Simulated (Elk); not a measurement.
# Magnetic state of TiClO from several starts, part 2 of 2

Wanted: the moments of TiClO and the energy of each order that was tried.

Elk 11.2.3 (patched build); PBE with U = 3.00 eV on Ti d; all-electron APW+lo, Dirac cores, scalar-relativistic bands.

So far. Step 2 (Run 1 (ferro ++)): After 23 cycles the largest moment stands at 0.819 μB.

The database entry behind the starting cell differs from later determinations by our own check (old inner coordinates), so it need not match the best structure at ambient conditions.

### Step 3. Run 2 (antiferro +-)

Another pattern of signs weighs the neighbour shells otherwise.

File elk.in:

```
tasks
  0

xctype
  20

rgkmax
  7.0

nempty
  8

swidth
  0.001837

reducebf
  0.6

epsengy
  1e-05

maxscl
  100

lmaxi
  3

lmaxo
  10

lmaxapw
  10

spinpol
  .true.

sppath
  './'

avec
  6.38727430124 0.00000000000 0.00000000000
  0.00000000000 7.16206201233 0.00000000000
  0.00000000000 0.00000000000 15.17450078074

atoms
  3
  'Ti.in'
  2
  0.0000000000 0.5000000000 0.1220000000   0.000000 0.000000 -0.100000
  0.5000000000 0.0000000000 0.8780000000   0.000000 0.000000 0.100000
  'Cl.in'
  2
  0.5000000000 0.5000000000 0.3200000000   0.000000 0.000000 0.000000
  0.0000000000 0.0000000000 0.6800000000   0.000000 0.000000 0.000000
  'O.in'
  2
  0.5000000000 0.5000000000 0.9350000000   0.000000 0.000000 0.000000
  0.0000000000 0.0000000000 0.0650000000   0.000000 0.000000 0.000000

ngridk
  8 6 4

dft+u
  1 1
  1 2 0.110248 0.000000
```

Run with:

```console
$ OMP_NUM_THREADS=4 elk
```

Numbers of over 12 decimals in the logs are rounded to 6 here.

The program printed:

```text
Warning(init1): few empty states an atom for a second variation :    8.000000000
 they are its basis, with spin, DFT+U, afieldc (12 by default), in Hartree-Fock and RDMFT; 30 and more for pressures

--- INFO.OUT ---
┌─────────────────────────┐
│ Elk code version 11.2.3 │
└─────────────────────────┘

All units are atomic (Hartree, Bohr, etc.)

┌─────────────────────────────────────────────────┐
│ Ground-state run starting from atomic densities │
└─────────────────────────────────────────────────┘

Lattice vectors :
   6.387274301       0.000000000       0.000000000
   0.000000000       7.162062012       0.000000000
   0.000000000       0.000000000       15.17450078

Species : 1 (Ti)
 parameters loaded from : Ti.in
 name : titanium
 nuclear charge    :   -22.00000000
 electronic charge :    22.00000000
 atomic mass :    87256.20317
 muffin-tin radius :    2.076576050
 number of radial points in muffin-tin :    993
 inner part over the whole radius :   0.9949150235E-02
 number on inner part of muffin-tin    :    696
 approximate nuclear radius :   0.6805665174E-04
 number of mesh points to nuclear radius :    328
 atomic positions (lattice), magnetic fields (Cartesian) :
  1 :   0.25000000  0.25000000  0.12200000    0.00000000  0.00000000 -0.10000000
  2 :  -0.25000000 -0.25000000 -0.12200000    0.00000000  0.00000000  0.10000000

Species : 2 (Cl)
 parameters loaded from : Cl.in
 name : chlorine
 nuclear charge    :   -17.00000000
 electronic charge :    17.00000000
 atomic mass :    64626.86550
 muffin-tin radius :    2.200000000
 number of radial points in muffin-tin :    793
 inner part over the whole radius :   0.9992010025E-02
 number on inner part of muffin-tin    :    555
 approximate nuclear radius :   0.6305718926E-04
 number of mesh points to nuclear radius :    253
 atomic positions (lattice), magnetic fields (Cartesian) :
  1 :  -0.25000000  0.25000000  0.32000000    0.00000000  0.00000000  0.00000000
  2 :   0.25000000 -0.25000000 -0.32000000    0.00000000  0.00000000  0.00000000

Species : 3 (O)
 parameters loaded from : O.in
 name : oxygen
 nuclear charge    :   -8.000000000
 electronic charge :    8.000000000
 atomic mass :    29165.12205
 muffin-tin radius :    1.557432038
 number of radial points in muffin-tin :    593
 inner part over the whole radius :   0.9917619975E-02
 number on inner part of muffin-tin    :    406
 approximate nuclear radius :   0.5115538663E-04
 number of mesh points to nuclear radius :    175
 atomic positions (lattice), magnetic fields (Cartesian) :
  1 :  -0.25000000  0.25000000 -0.06500000    0.00000000  0.00000000  0.00000000
  2 :   0.25000000 -0.25000000  0.06500000    0.00000000  0.00000000  0.00000000

Total number of atoms per unit cell :    6
Total muffin-tin volume :    195.8698712
 ratio of muffin-tin to unit cell volume :   0.2821626861

Spin treatment :
 spin-polarised
 global magnetic field (Cartesian) :    0.000000000       0.000000000       0.000000000
 collinear magnetisation in z-direction

Number of Bravais lattice symmetries :    8
Number of crystal symmetries         :    8
Crystal has inversion symmetry
Real symmetric eigensolver will be used

k-point grid :      8     6     4
k-point offset :    0.000000000       0.000000000       0.000000000
k-point set is reduced with full crystal symmetry group
Total number of k-points :       60

Muffin-tin radius times maximum |G+k| :    7.000000000
 using average radius
Maximum |G+k| for APW functions       :    3.599583628
Maximum (1/2)|G+k|²                   :    6.478501148
Maximum |G| for potential and density :    12.00000000
Constant for pseudocharge density :    7
 order of it for each species :   14  14  14
 order of it for pair densities of each species (exact exchange by exxq0 0: 18) :   11  13   5
Radial integration step length :    1

G-vector grid sizes :     25    28    60
Number of G-vectors :    20271

Maximum angular momentum used for
 APW functions            :   10
 outer part of muffin-tin :   10
 inner part of muffin-tin :    3

Number of empty states         :     48
Total number of valence states :    148
Total number of core states    :     44

Third-order local-orbitals added for an l without core states : T
Total number of local-orbitals :     62

Exchange-correlation functional :     20     0     0
 Perdew-Burke-Ernzerhof, Phys. Rev. Lett. 77, 3865 (1996)
 gradient requirement :    1
 generalised gradient approximation (GGA)

DFT+U calculation
 fully localised limit (FLL)
 see Phys. Rev. B 52, R5467 (1995)
 species : 1 (Ti), l = 2, U =   0.11024800, J =   0.00000000

Smearing type :    3
 Fermi-Dirac
Smearing width :   0.1837000000E-02
Effective electronic temperature (K) :    580.0787206

Mixing type :    3
 Broyden mixing, J. Phys. A: Math. Gen. 17, L317 (1984)

Kohn-Sham potential initialised from atomic data

┌──────────────────────────────┐
│ Self-consistent loop started │
└──────────────────────────────┘

┌─────────────────┐
│ Loop number : 1 │
└─────────────────┘

Energies :
 Fermi                       :     0.94665908938848E-01
 sum of occupied eigenvalues :     -1610.5805824188
 electron kinetic            :      2801.6891685801
 core electron kinetic       :      2593.1527644347
 Coulomb                     :     -5426.3394124464
 Coulomb potential           :     -4196.5972727555
 nuclear-nuclear             :     -362.28378576291
 electron-nuclear            :     -5941.7732582630
 Hartree                     :      877.71763157952
 Madelung                    :     -3328.0407760686
 xc potential                :     -215.61400433844
 xc effective B-field        :    -0.33542668153599E-01
 external B-field            :      0.000000
 exchange                    :     -154.47054111255
 correlation                 :     -3.788096
 DFT+U                       :     0.29194929630965E-01
 electron entropic           :    -0.17780984400092E-02
 total energy                :     -2782.8814637525
 (external B-field energy excluded from total)

Density of states at Fermi energy :    173.1933399
 (states/Hartree/unit cell)

Estimated indirect band gap :   0.3514844100E-03
 from k-point 30 to k-point 14
Estimated direct band gap   :   0.1156485618E-02
 at k-point 50

Charges :
 core                        :    44.00000000
 valence                     :    50.00000000
 interstitial                :    8.683380436
 muffin-tins (core leakage)
  species : 1 (Ti)
   atom 1                    :    19.36810797     ( -0.1889830212E-06)
   atom 2                    :    19.36810797     ( -0.1889830212E-06)
  species : 2 (Cl)
   atom 1                    :    15.67486449     (  0.1504253711E-04)
   atom 2                    :    15.67486449     (  0.1504253711E-04)
  species : 3 (O)
   atom 1                    :    7.615337319     ( -0.8658657524E-07)
   atom 2                    :    7.615337319     ( -0.8658657524E-07)
 total in muffin-tins        :    85.31661956
 total calculated charge     :    93.99996482
 total charge                :    94.00000000
 error                       :   0.3518207670E-04

Moments :
 interstitial                :  -0.7249218437E-16
 muffin-tins
  species : 1 (Ti)
   atom 1                    :   0.7256642021
   atom 2                    :  -0.7256642021
  species : 2 (Cl)
   atom 1                    :  -0.1245832692E-01
   atom 2                    :   0.1245832692E-01
  species : 3 (O)
   atom 1                    :   0.1819301318E-01
   atom 2                    :  -0.1819301318E-01
 total in muffin-tins        :    0.000000000
 total moment                :  -0.7249218437E-16

[... earlier loops left out ...]

┌──────────────────┐
│ Loop number : 24 │
└──────────────────┘

Energies :
 Fermi                       :     0.201589
 sum of occupied eigenvalues :     -1599.1158642650
 electron kinetic            :      2802.6494266951
 core electron kinetic       :      2592.3924176941
 Coulomb                     :     -5426.0737085616
 Coulomb potential           :     -4197.2980045479
 nuclear-nuclear             :     -362.28378576291
 electron-nuclear            :     -5940.4227433701
 Hartree                     :      876.63282057145
 Madelung                    :     -3327.4247062876
 xc potential                :     -204.39565296511
 xc effective B-field        :    -0.71633396685929E-01
 external B-field            :      0.000000
 exchange                    :     -154.22369617886
 correlation                 :     -3.791303
 DFT+U                       :     0.76287965097636E-01
 electron entropic           :    -0.36661594301891E-07
 total energy                :     -2781.3629926533
 (external B-field energy excluded from total)

Density of states at Fermi energy :   0.7653965184E-03
 (states/Hartree/unit cell)

Estimated indirect band gap :   0.4633145029E-01
 from k-point 30 to k-point 41
Estimated direct band gap   :   0.5422217618E-01
 at k-point 44

Charges :
 core                        :    44.00000000
 valence                     :    50.00000000
 interstitial                :    9.010281750
 muffin-tins (core leakage)
  species : 1 (Ti)
   atom 1                    :    19.64691217     ( -0.1895916508E-06)
   atom 2                    :    19.64691217     ( -0.1895916508E-06)
  species : 2 (Cl)
   atom 1                    :    15.76865359     (  0.1530800665E-04)
   atom 2                    :    15.76865359     (  0.1530800665E-04)
  species : 3 (O)
   atom 1                    :    7.079293362     ( -0.8039447774E-07)
   atom 2                    :    7.079293362     ( -0.8039447774E-07)
 total in muffin-tins        :    84.98971825
 total calculated charge     :    93.99997809
 total charge                :    94.00000000
 error                       :   0.2190518353E-04

Moments :
 interstitial                :  -0.1604771477E-15
 muffin-tins
  species : 1 (Ti)
   atom 1                    :   0.8133613833
   atom 2                    :  -0.8133613833
  species : 2 (Cl)
   atom 1                    :   0.1443442423E-01
   atom 2                    :  -0.1443442423E-01
  species : 3 (O)
   atom 1                    :   0.2935970959E-01
   atom 2                    :  -0.2935970959E-01
 total in muffin-tins        :    0.000000000
 total moment                :  -0.1604771477E-15

┌──────────────────────────────┐
│ Self-consistent loop stopped │
└──────────────────────────────┘

Wrote STATE.OUT
```

The job ended after 23 min (4 threads of Arm Neoverse V1, shared host; peak memory 0.73 GiB).

Spin moment in the muffin-tin sphere by atom:

| atom | spin moment in the muffin-tin sphere (μB) |
| --- | --- |
| Ti1 | 0.813 |
| Ti2 | -0.813 |
| Cl3 | 0.014 |
| Cl4 | -0.014 |
| O5 | 0.029 |
| O6 | -0.029 |

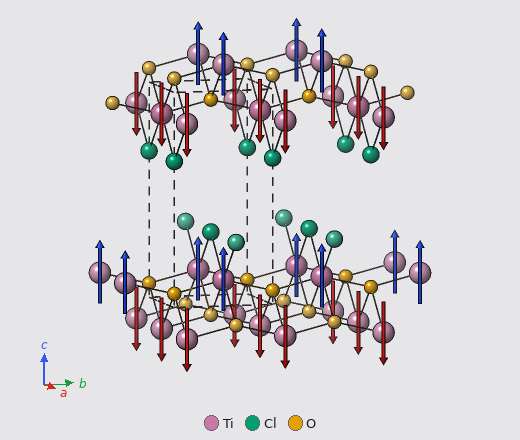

Spin moment in the muffin-tin sphere as arrows, the longest 0.813 μB. Up and down stand for the sign. Arrows give size and sign along the axis of quantisation, drawn up and down the page. The two directions have two colours. 1×2×1 cells are drawn. Some periodic images of atoms are drawn too.

This step gave:

```yaml
density_of_states_at_the_fermi_level: 2.81e-5 states/eV/cell
moment_between_the_spheres: 0 μB
magnetization: 0 μB
final_state: antiferromagnetic
```

It lies 0.989 meV a seeded atom under the first start, and its largest moment is 0.813 μB against 0.819 μB.

### Step 4. Order 3, typed as no spin polarisation

This run holds no moments, which gives a state to set the others against.

Changes to elk.in since step 3:

```diff
@@ -14,5 +14,2 @@
   0.001837
-
-reducebf
-  0.6
 
@@ -33,5 +30,2 @@
 
-spinpol
-  .true.
-
 sppath
@@ -48,4 +42,4 @@
   2
-  0.0000000000 0.5000000000 0.1220000000   0.000000 0.000000 -0.100000
-  0.5000000000 0.0000000000 0.8780000000   0.000000 0.000000 0.100000
+  0.0000000000 0.5000000000 0.1220000000   0.000000 0.000000 0.000000
+  0.5000000000 0.0000000000 0.8780000000   0.000000 0.000000 0.000000
   'Cl.in'
```

Run with:

```console
$ OMP_NUM_THREADS=4 elk
```

The program printed:

```text
Warning(init1): few empty states an atom for a second variation :    8.000000000
 they are its basis, with spin, DFT+U, afieldc (12 by default), in Hartree-Fock and RDMFT; 30 and more for pressures

--- INFO.OUT ---
┌─────────────────────────┐
│ Elk code version 11.2.3 │
└─────────────────────────┘

All units are atomic (Hartree, Bohr, etc.)

┌─────────────────────────────────────────────────┐
│ Ground-state run starting from atomic densities │
└─────────────────────────────────────────────────┘

Lattice vectors :
[...]
species : 2 (Cl)
   atom 1                    :    15.75965813     (  0.1526734350E-04)
   atom 2                    :    15.75965813     (  0.1526734350E-04)
  species : 3 (O)
   atom 1                    :    7.069739140     ( -0.8063132162E-07)
   atom 2                    :    7.069739140     ( -0.8063132162E-07)
 total in muffin-tins        :    84.89103874
 total calculated charge     :    93.99997325
 total charge                :    94.00000000
 error                       :   0.2674708017E-04

┌──────────────────────────────┐
│ Self-consistent loop stopped │
└──────────────────────────────┘

Wrote STATE.OUT

[key lines of the parts left out:]
total energy                :     -2781.3272325284
```

Run time: 5.6 min. Hardware: 4 threads; peak memory 0.57 GiB.

Numbers from this step:

```yaml
density_of_states_at_the_fermi_level: 4.079 states/eV/cell
final_state: non-magnetic (no spin polarisation)
```

It lies 486 meV a seeded atom over the first start.

### Step 5. Energies of the orders

These are free energies at a smearing of 0.05 eV, so its entropy term is in the differences. They are divided by the number of seeded atoms, so that cells of unlike size compare.

Orders:

| start | final state | typed order kept | energy over the lowest (meV a seeded atom) | largest sphere moment (μB) | net moment (μB a primitive cell) | DOS at the Fermi level (states/eV a primitive cell) | mesh matched | CPU time (s) |
| --- | --- | --- | --- | --- | --- | --- | --- | --- |
| ferro ++ | ferromagnetic | yes | 0.989 | 0.8191 | 2 | 1.14e-4 | yes | 5335 |
| antiferro +- | antiferromagnetic | yes | 0 | 0.8134 | 0 | 0 | yes | 5442 |
| no spin polarisation | non-magnetic | - | 486.5 | 0 | 0 | 4.079 | yes | 1338 |

### Step 6. Results

```yaml
lowest_state_found: antiferromagnetic (typed antiferro +-)
largest_site_moment: 0.813 μB
next_state: ferromagnetic, 0.989 meV a seeded atom higher
run_without_spin_seeds_over_the_lowest: 487 meV a seeded atom
```

What this shows: The lowest state found is antiferromagnetic, reached from the start antiferro +-, with moments up to 0.813 μB. The two lowest states lie so close that the mesh, the functional or spin–orbit coupling could swap them. Under a U a spinless open shell is left with part-filled orbitals, which the U penalises, so its energy is no clean measure of what the moments gain. This is the lowest of 3 finished starts, no proof of the ground state. Under a U a part-filled d shell can order its orbitals; no such lower state was searched for, and the cell's symmetry can forbid it.

[Logs and program files are shortened in this print: banners, set-up blocks, solver, clock and traceback lines can be left out without a mark of their own.]

[Logs are printed without paths, hosts, clocks, repeated set-up lines and the standing remarks that a program may print on its own settings, such as how far it seeks lower states.]

[Hosts, paths, dates, database ids (printed as entryN), source tags and the programs' standing remarks are cut or masked in the printed files.]

[Where a cell is said to come from a database of computed structures, the database is the Materials Project.]
